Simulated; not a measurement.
# Mg_i in Li₆MgBr₈ by PBEsol and r²SCAN

A Mg interstitial, placed in a void with 6 neighbours (Mg_i) in Li₆MgBr₈ (Fm3̄m), in a supercell of 60 atoms, run with PBEsol and with r²SCAN, both on PBEsol geometries, the first with 2 × 2 × 2 k-points, the second with 1 × 1 × 1 k-points. Chemical potentials are those of the pure elements in each functional. For Mg this is the Mg-rich limit, where the defect costs the least; other conditions shift all charge states alike. Each panel has its own valence edge at zero. The table lists the levels that lie inside the gap in both.

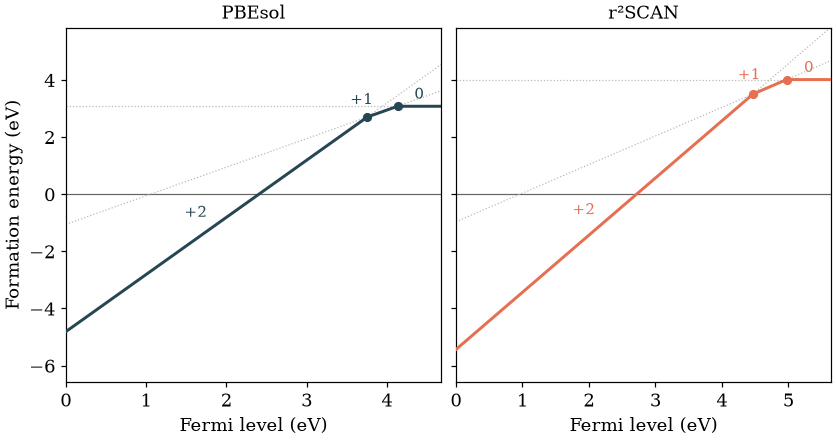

| level above the valence edge (eV) | PBEsol | r²SCAN |
| --- | --- | --- |
| ε(+2/+1) | 3.76 | 4.47 |
| ε(+1/0) | 4.13 | 4.97 |
| gap | 4.68 | 5.65 |

The gap opens from 4.68 eV in PBEsol to 5.65 eV in r²SCAN. Through the gap the lowest state goes +2 → +1 → 0 in both. Of the levels inside both gaps, counted from each one's valence edge, ε(+1/0) moves the most, up by 0.84 eV. Under these conditions the neutral defect costs 3.08 eV in PBEsol and 4.01 eV in r²SCAN. The k-points differ too, so differences of a tenth of an eV needn't come from the functional. Charge states from +2 to −1 were run. Charges whose carriers would sit in a band of the host aren't drawn. Only this site was run; in some charge states another one may be lower. Where a line runs below zero the crystal would take up the defect until the Fermi level has moved. Dotted lines continue the other charge states. Whether Li₆MgBr₈ takes this structure at room conditions isn't tested here.

Values given without a source come from calculations.

Wall times in the study that this comes from, which may hold more runs than are used here, all on 4 threads of Arm Neoverse V1, shared host:

| run | level | formula | atoms | charge | k-mesh | cutoff | runs | wall time |
| --- | --- | --- | --- | --- | --- | --- | --- | --- |
| relaxation of atoms | PBEsol, spin-polarised | Li24Mg5Br32 | 61 | -1 to +1 | 1×1×1 | 420 eV | 2 | 2.4 min each |
| relaxation of atoms | PBEsol | Li24Mg5Br32 | 61 | 0 to +2 | 1×1×1 | 420 eV | 2 | 58 to 68 s each |
| relaxation of atoms | PBEsol | Li6MgBr8 | 60 | 0 | 1×1×1 | 420 eV | 1 | 17 s |
| SCF and bands | PBEsol | Li6MgBr8 | 15 | 0 | 5×5×5 | 420 eV | 2 | 20 to 21 s each |
| SCF and fields at the nuclei, from a saved state | PBEsol, spin-polarised | Li24Mg5Br32 | 61 | -1 to +1 | 2×2×2 | 420 eV | 2 | 4.1 to 4.3 min each |
| SCF, from a saved state | PBEsol | Li24Mg5Br32 | 61 | 0 to +2 | 2×2×2 | 420 eV | 5 | 94 s to 1.9 min each |
| SCF | PBEsol | Li6MgBr8 | 60 | 0 | 2×2×2 | 420 eV | 1 | 16 s |
| place-levels (post-processing) | PBEsol | Li24Mg5Br32 | 61 | 0 | – | – | 1 | 0.58 s |
| SCF and fields at the nuclei | r2SCAN, spin-polarised | Li24Mg5Br32 | 61 | -1 to +1 | 1×1×1 | 500 eV | 2 | 2.2 min each |
| SCF | r2SCAN | Li24Mg5Br32 | 61 | 0 to +2 | 1×1×1 | 500 eV | 2 | 41 to 45 s each |
| SCF | r2SCAN | Li6MgBr8 | 60 | 0 | 1×1×1 | 500 eV | 1 | 22 s |
| SCF and bands | r2SCAN | Li6MgBr8 | 15 | 0 | 5×5×5 | 500 eV | 1 | 30 s |
| place-levels (post-processing) | r2SCAN | Li24Mg5Br32 | 61 | 0 | – | – | 1 | 0.31 s |

Each time is that of one step. Some steps read the files of earlier runs, which need not all be listed here.
